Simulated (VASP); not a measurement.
# How the atoms sit in CaZn₂Sb₂

CaZn₂Sb₂ in the trigonal space group P3̄m1, a = 4.522 Å and c = 7.407 Å. Cell and atoms were relaxed with PBE in VASP.

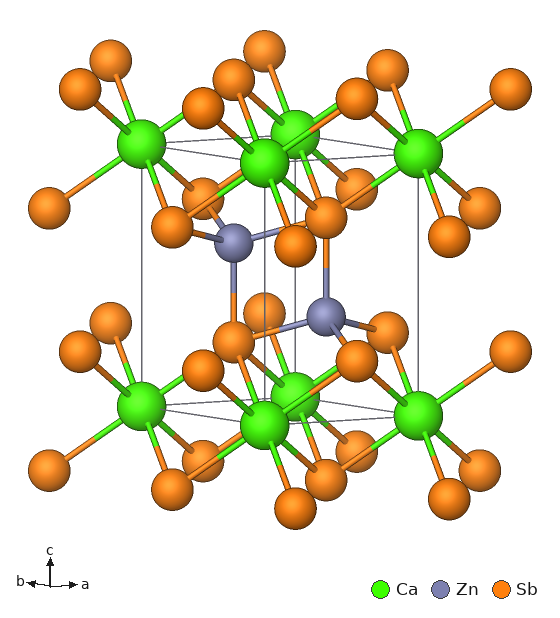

The frame is the conventional cell. Atoms beyond the cell are drawn where they complete the neighbours of those inside.

**By how many Sb atoms is Ca surrounded, and in which shape?** Six Sb, at the corners of an octahedron, 3.23 Å away.

**How many Sb atoms surround each Zn, and how are they arranged?** Four Sb, at the corners of a tetrahedron, 2.73–2.80 Å away.

Measured cost: 2 min on 2 MPI ranks of AMD EPYC 9R45 (Zen 5), shared host (VASP, cell relaxation, PBE, CaZn2Sb2, 5 atoms, k-mesh 5×5×3, cutoff 520 eV).
